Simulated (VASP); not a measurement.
# CrB2: magnetic orders, part 3 of 3

Aim: compare collinear orders of CrB2. The start is a cell from a database of measured crystal structures.

VASP 6.6.1, plane waves and PAW; the level of theory is named at each step.

Still holding for the runs below: The magnetic state follows from one typed start and may not be the lowest.

So far, largest spin moment in the PAW sphere (μB): step 2 (magnetic order, 3 atoms, start order ferro, PBEsol, from parallel moments) 1.12; step 3 (magnetic order, 6 atoms, start order antiferro q=(0,1/2,0), PBEsol, from moments of both signs) 1.26; step 4 (magnetic order, 6 atoms, start order antiferro q=(0,1/2,1/2), PBEsol, from moments of both signs) 1.29; step 5 (magnetic order, 6 atoms, start order antiferro q=(0,0,1/2), PBEsol, from moments of both signs) 1.24.

## 6. Spin-orbit coupling

This step: PBEsol, spin-orbit coupling, spin-polarised from an antiferromagnetic start; plane waves and PAW (Cr_pv, B) (VASP 6.6.1).

SAXIS turns the moments; symmetry is off, so that every direction uses the same k-points.

INCAR reads:

```
SYSTEM = CrB2
PREC = Accurate
ENCUT = 390
EDIFF = 1E-07
NELM = 150
ISMEAR = -1
SIGMA = 0.05
LREAL = .FALSE.
ALGO = Normal
GGA = PS
LNONCOLLINEAR = .TRUE.
MAGMOM = 0 0 1.26 0 0 -1.26 0 0 0.011 0 0 -0.011 0 0 -0.011 0 0 0.011
NBANDS = 48
GGA_COMPAT = .FALSE.
LASPH = .TRUE.
LSORBIT = .TRUE.
LORBMOM = .TRUE.
ISYM = -1
LMAXMIX = 4
LORBIT = 11
LWAVE = .FALSE.
LCHARG = .FALSE.
KPAR = 4
AMIX = 0.2
BMIX = 1E-04
AMIX_MAG = 0.8
BMIX_MAG = 1E-04
SAXIS = 0 0 1
ISIF = 0
```

POSCAR reads:

```
CrB2
1.0
    2.9700000000      0.0000000000      0.0000000000
   -2.9700000000      5.1441908984      0.0000000000
    0.0000000000      0.0000000000      3.0700000000
Cr B
2 4
Direct
    0.0000000000      0.0000000000      0.0000000000
    0.0000000000      0.5000000000      0.0000000000
    0.3333333333      0.3333333334      0.5000000000
    0.3333333333      0.8333333333      0.5000000000
    0.6666666667      0.1666666666      0.5000000000
    0.6666666667      0.6666666666      0.5000000000
```

KPOINTS reads:

```
Automatic mesh
0
Gamma
10 5 9
0 0 0
```

The projector-augmented-wave data sets are Cr_pv and B (PBE family, release 64).

Run with:

```
> mpirun -np 4 vasp_ncl
```

What it wrote:

```text
[... set-up lines as in an earlier step ...]
 entering main loop
       N       E                     dE             d eps       ncg     rms          rms(c)
DAV:   1     0.355509809789E+03    0.35551E+03   -0.15664E+04 45072   0.135E+03
DAV:   2    -0.296262923387E+02   -0.38514E+03   -0.36982E+03 43776   0.449E+02
DAV:   3    -0.624199756379E+02   -0.32794E+02   -0.31586E+02 55368   0.132E+02
DAV:   4    -0.633842343717E+02   -0.96426E+00   -0.95256E+00 53456   0.211E+01
DAV:   5    -0.634082660675E+02   -0.24032E-01   -0.24012E-01 59488   0.327E+00    0.337E+01
DAV:   6    -0.506844673189E+02    0.12724E+02   -0.78085E+01 56728   0.659E+01    0.756E+00
DAV:   7    -0.508890803581E+02   -0.20461E+00   -0.35668E+00 51616   0.146E+01    0.750E+00
DAV:   8    -0.509008535586E+02   -0.11773E-01   -0.23317E-01 53336   0.357E+00    0.494E+00
DAV:   9    -0.509897326903E+02   -0.88879E-01   -0.60489E-01 55368   0.692E+00    0.466E+00
DAV:  10    -0.508930572651E+02    0.96675E-01   -0.36836E-01 54152   0.590E+00    0.160E+00
DAV:  11    -0.509025270407E+02   -0.94698E-02   -0.25200E-02 50912   0.131E+00    0.575E-01
DAV:  12    -0.509016728478E+02    0.85419E-03   -0.81515E-03 51752   0.673E-01    0.354E-01
DAV:  13    -0.509012304440E+02    0.44240E-03   -0.71895E-03 46520   0.612E-01    0.158E-01
DAV:  14    -0.509013166136E+02   -0.86170E-04   -0.70718E-03 44112   0.533E-01    0.767E-02
DAV:  15    -0.509013076073E+02    0.90063E-05   -0.72130E-03 43536   0.506E-01    0.549E-02
DAV:  16    -0.509012990907E+02    0.85166E-05   -0.66892E-03 43512   0.479E-01    0.430E-02
DAV:  17    -0.509012558420E+02    0.43249E-04   -0.30707E-03 43632   0.338E-01    0.302E-02
DAV:  18    -0.509012426090E+02    0.13233E-04   -0.48944E-03 43440   0.417E-01    0.292E-02
DAV:  19    -0.509011629551E+02    0.79654E-04   -0.11149E-03 43784   0.205E-01    0.205E-02
DAV:  20    -0.509011177831E+02    0.45172E-04   -0.12813E-03 43528   0.218E-01    0.146E-02
DAV:  21    -0.509011093169E+02    0.84661E-05   -0.91147E-04 43472   0.183E-01    0.121E-02
DAV:  22    -0.509011189031E+02   -0.95862E-05   -0.89650E-04 43440   0.180E-01    0.119E-02
DAV:  23    -0.509011205181E+02   -0.16150E-05   -0.10740E-03 43416   0.196E-01    0.118E-02
DAV:  24    -0.509010988039E+02    0.21714E-04   -0.65846E-04 43456   0.154E-01    0.868E-03
DAV:  25    -0.509011057507E+02   -0.69468E-05   -0.52072E-04 43392   0.135E-01    0.857E-03
DAV:  26    -0.509011086001E+02   -0.28493E-05   -0.80265E-04 43392   0.165E-01    0.871E-03
DAV:  27    -0.509010882527E+02    0.20347E-04   -0.36625E-04 43392   0.114E-01    0.472E-03
DAV:  28    -0.509010857638E+02    0.24889E-05   -0.10526E-04 43664   0.616E-02    0.366E-03
DAV:  29    -0.509010858516E+02   -0.87827E-07   -0.10030E-04 43512   0.591E-02    0.342E-03
DAV:  30    -0.509010833016E+02    0.25501E-05   -0.59529E-05 43464   0.457E-02    0.198E-03
DAV:  31    -0.509010829998E+02    0.30183E-06   -0.22964E-05 43816   0.290E-02    0.177E-03
DAV:  32    -0.509010826443E+02    0.35543E-06   -0.11980E-05 43792   0.210E-02    0.127E-03
DAV:  33    -0.509010826659E+02   -0.21600E-07   -0.97604E-06 43720   0.190E-02    0.121E-03
DAV:  34    -0.509010826784E+02   -0.12515E-07   -0.11171E-05 43488   0.199E-02    0.114E-03
DAV:  35    -0.509010826336E+02    0.44892E-07   -0.92417E-06 43448   0.183E-02    0.108E-03
DAV:  36    -0.509010824935E+02    0.14006E-06   -0.67761E-06 43440   0.154E-02    0.853E-04
DAV:  37    -0.509010823935E+02    0.99959E-07   -0.33041E-06 40056   0.109E-02    0.637E-04
DAV:  38    -0.509010823588E+02    0.34703E-07   -0.17778E-06 39928   0.804E-03    0.526E-04
DAV:  39    -0.509010823768E+02   -0.18001E-07   -0.19223E-06 39824   0.818E-03    0.515E-04
DAV:  40    -0.509010823318E+02    0.45015E-07   -0.19826E-06 39688   0.811E-03    0.377E-04
DAV:  41    -0.509010823053E+02    0.26546E-07   -0.78046E-07 39280   0.530E-03
   1 F= -.50901082E+02 E0= -.50887570E+02  d E =-.270237E-01  mag=    -0.0001    -0.0000     0.0000
```

Elapsed: 24 min, on 4 MPI ranks of Intel Xeon Platinum 8488C (Sapphire Rapids), shared host; peak memory 3.8 GiB.

From OUTCAR (step 6):

```text
   k-points           NKPTS =    450   k-points in BZ     NKDIM =    450   number of bands    NBANDS=     48

   NELECT =      36.0000    total number of electrons

 E-fermi :  10.3146

 k-point     1 :       0.0000    0.0000    0.0000
  band No.  band energies     occupation
    ...
     32       7.4962      1.00000
     33       9.5796      1.00000
     34       9.5796      1.00000
     35      10.2045      0.90057
     36      10.2045      0.90046
     37      10.5014      0.02332
     38      10.5014      0.02329
     39      10.6783      0.00069
     40      10.6783      0.00069
     41      11.3865      0.00000
    ...

 POSITION                                       TOTAL-FORCE (eV/Angst)
 -----------------------------------------------------------------------------------
      0.00000      0.00000      0.00000        -0.000000     -0.000958      0.000016
     -1.48500      2.57210      0.00000         0.000001     -0.000964     -0.000009
     -0.00000      1.71473      1.53500         0.000000      0.012183     -0.000000
     -1.48500      4.28683      1.53500         0.000000      0.012185      0.000002
      1.48500      0.85737      1.53500        -0.000000     -0.011218     -0.000013
      0.00000      3.42946      1.53500        -0.000000     -0.011229      0.000004
 -----------------------------------------------------------------------------------
    total drift:                                0.000001     -0.002736     -0.000009

  FREE ENERGIE OF THE ION-ELECTRON SYSTEM (eV)
  ---------------------------------------------------
  free  energy   TOTEN  =       -50.9010823053 eV

  energy  without entropy=      -50.8740586086  energy(sigma->0) =      -50.88757046

 orbital moment (x)

 # of ion     p       d       tot
 ----------------------------------------
  1        -0.000  -0.000  -0.000
  2         0.000   0.000   0.000
  3         0.000   0.000   0.000
  4        -0.000   0.000  -0.000
  5        -0.000   0.000  -0.000
  6         0.000   0.000   0.000
 ----------------------------------------
           -0.000   0.000   0.000

 orbital moment (y)

 # of ion     p       d       tot
 ----------------------------------------
  1         0.000   0.000   0.000
  2        -0.000  -0.000  -0.000
  3         0.000   0.000   0.000
  4        -0.000   0.000  -0.000
  5        -0.000   0.000  -0.000
  6         0.000   0.000   0.000
 ----------------------------------------
           -0.000   0.000   0.000

 orbital moment (z)

 # of ion     p       d       tot
 ----------------------------------------
  1        -0.000  -0.008  -0.008
  2         0.000   0.008   0.008
  3         0.000   0.000   0.000
  4        -0.000   0.000  -0.000
  5        -0.000   0.000  -0.000
  6         0.000   0.000   0.000
 ----------------------------------------
           -0.000  -0.000  -0.000

 Spin-Orbit-Coupling matrix elements
 Ion:    1  E_soc:     -0.0211342
 Ion:    2  E_soc:     -0.0211342
 Ion:    3  E_soc:     -0.0000083
 Ion:    4  E_soc:     -0.0000083
 Ion:    5  E_soc:     -0.0000083
 Ion:    6  E_soc:     -0.0000083

 magnetization (x)
# of ion       s       p       d       tot
------------------------------------------
    1        0.000   0.000   0.000   0.000
    2       -0.000  -0.000  -0.000  -0.000
    3        0.000   0.000   0.000   0.000
    4       -0.000  -0.000   0.000  -0.000
    5        0.000   0.000   0.000   0.000
    6        0.000   0.000   0.000   0.000
--------------------------------------------------
tot         -0.000  -0.000  -0.000  -0.000

 magnetization (y)
# of ion       s       p       d       tot
------------------------------------------
    1       -0.000  -0.000  -0.000  -0.000
    2        0.000   0.000   0.000   0.000
    3       -0.000  -0.000   0.000  -0.000
    4       -0.000  -0.000   0.000  -0.000
    5        0.000   0.000   0.000   0.000
    6       -0.000  -0.000   0.000  -0.000
--------------------------------------------------
tot         -0.000  -0.000  -0.000  -0.000

 magnetization (z)
# of ion       s       p       d       tot
------------------------------------------
    1        0.010   0.015   1.246   1.271
    2       -0.010  -0.015  -1.245  -1.271
    3        0.002   0.008   0.000   0.010
    4       -0.002  -0.008   0.000  -0.010
    5       -0.002  -0.008   0.000  -0.009
    6        0.002   0.008   0.000   0.009
--------------------------------------------------
tot         -0.000  -0.000   0.000   0.000

[... 4 parts as in an earlier step ...]

[... 9 further parts left out ...]
```

LASPH is switched on together with spin-orbit coupling, so the change from the scalar run holds both.

This step gave:

| Property | Result |
| --- | --- |
| electronic cycles | 41 |
| free energy (TOTEN) | -50.9011 eV |
| energy at zero smearing | -50.8876 eV |
| Fermi energy | 10.31 eV |

Orbital moment by atom:

```tsv
atom	x (μB)	y (μB)	z (μB)	size
Cr1	0.0000	0.0000	-0.0080	0.0080
Cr2	0.0000	0.0000	0.0080	0.0080
B3	0.0000	0.0000	0.0000	0.0000
B4	0.0000	0.0000	0.0000	0.0000
B5	0.0000	0.0000	0.0000	0.0000
B6	0.0000	0.0000	0.0000	0.0000
```

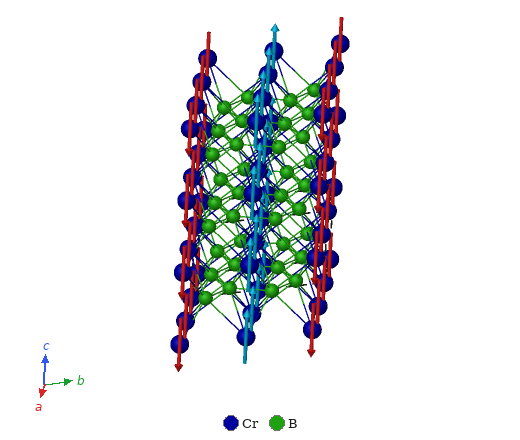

Orbital moment as arrows, the longest 0.008 μB. The two directions have two colours. 3×1×3 cells are drawn. Some periodic images of atoms are drawn too.

On-site spin-orbit energy by atom:

```tsv
atom	on-site spin-orbit energy (eV)
Cr1	-0.0211
Cr2	-0.0211
B3	0.0000
B4	0.0000
B5	0.0000
B6	0.0000
```

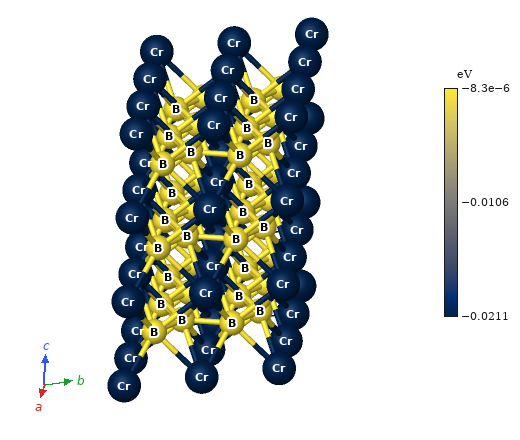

Atoms coloured by on-site spin-orbit energy. 3×1×3 cells are drawn. Some periodic images of atoms are drawn too.

Spin moments are printed in the frame of SAXIS, so no table in Cartesian axes is made from them.

Energy at zero smearing: -50.88757 eV.

## 7. Spin-orbit coupling

INCAR, as its differences from that of step 6:

```diff
@@ -27,3 +27,3 @@
 BMIX_MAG = 1E-04
-SAXIS = 0 0 1
+SAXIS = -1 0 0
 ISIF = 0
```

POSCAR is that of step 6.

KPOINTS is that of step 6.

Run with:

```
> mpirun -np 4 vasp_ncl
```

What it wrote:

```text
[... set-up lines as in an earlier step ...]
 entering main loop
       N       E                     dE             d eps       ncg     rms          rms(c)
DAV:   1     0.355465836584E+03    0.35547E+03   -0.15665E+04 45096   0.135E+03
DAV:   2    -0.296695766409E+02   -0.38514E+03   -0.36981E+03 43848   0.449E+02
DAV:   3    -0.624219460132E+02   -0.32752E+02   -0.31543E+02 55384   0.132E+02
DAV:   4    -0.633843458018E+02   -0.96240E+00   -0.95107E+00 53440   0.211E+01
[...]
DAV:  29    -0.509011396286E+02    0.10198E-05   -0.59905E-05 43720   0.466E-02    0.283E-03
DAV:  30    -0.509011384600E+02    0.11685E-05   -0.33393E-05 43704   0.348E-02    0.203E-03
DAV:  31    -0.509011387568E+02   -0.29676E-06   -0.31192E-05 43576   0.332E-02    0.208E-03
 hard stop encountered!  aborting job ...
 -----------------------------------------------------------------------------
|                                                                             |
|           W    W    AA    RRRRR   N    N  II  N    N   GGGG   !!!           |
|           W    W   A  A   R    R  NN   N  II  NN   N  G    G  !!!           |
|           W    W  A    A  R    R  N N  N  II  N N  N  G       !!!           |
|           W WW W  AAAAAA  RRRRR   N  N N  II  N  N N  G  GGG   !            |
|           WW  WW  A    A  R   R   N   NN  II  N   NN  G    G                |
|           W    W  A    A  R    R  N    N  II  N    N   GGGG   !!!           |
|                                                                             |
|     The electronic self-consistency was not achieved in the given           |
|     number of steps (NELM). The forces and other quantities evaluated       |
|     might not be reliable so examine the results carefully. If you find     |
|     spurious results, we suggest increasing NELM, if you were close to      |
|     convergence or switching to a different ALGO or adjusting the           |
|     density mixing parameters otherwise.                                    |
|                                                                             |
 -----------------------------------------------------------------------------

 soft stop encountered!  aborting job ...
   1 F= -.50901139E+02 E0= -.50887625E+02  d E =-.270269E-01  mag=    -0.0000    -0.0001    -0.0004
 deleting file STOPCAR
```

Run time: 19 min. Hardware: 4 MPI ranks; peak memory 3.7 GiB.

The run was stopped at its time limit, and its numbers are not used.

## 8. Summary

This step: collinear magnetic orders, PBEsol; plane waves and PAW (VASP 6.6.1).

No new run; the numbers come from the runs before.

Numbers from this step:

* mean moment in the lowest run: 1.26 μB

Orders, by row:

```tsv
order	signs	energy above the lowest (meV/magnetic atom)	total moment (μB)	mean moment on carriers (μB)	gap on the mesh (eV)	signs at the end, of the atoms given a moment
ferro	+	38.47	1.11	1.121	0	+
antiferro q=(0,1/2,0)	+-	0	0	1.26	0	+-
antiferro q=(0,1/2,1/2)	+-	49.2	0	1.294	0	+-
antiferro q=(0,0,1/2)	+-	65.15	0	1.242	0	+-
```

## 9. Outcome

| Item | Value |
| --- | --- |
| lowest order | antiferro q=(0,1/2,0) |
| mean moment in the lowest run | 1.26 μB |

What this shows: The lowest run started as antiferro q=(0,1/2,0) and holds 1.26 μB on average over the atoms that were given a moment; the next state, from ferro, lies 38.5 meV a magnetic atom higher. It ends with the signs +- and a net moment of 0.00 μB a cell: opposed moments that cancel. The cell was not relaxed for each state; their pressures run from -12.0 to -10.9 GPa, which can move the order. Only these collinear orders were tried, and their comparison leaves spin-orbit coupling out.

[Lines on the potential files, build, host, timing and source positions are cut from VASP's logs without a mark.]

[Logs are printed without paths, hosts, clocks, repeated set-up lines and the standing remarks that a program may print on its own settings, such as how far it seeks lower states.]

[Hosts, paths, dates, database ids (printed as entryN), source tags and the programs' standing remarks are cut or masked in the printed files.]

[Runs that stopped without an error message from VASP are left out.]

[In band tables of VASP the shares of atoms and orbitals are scaled to a sum of 1 inside the atoms' spheres.]
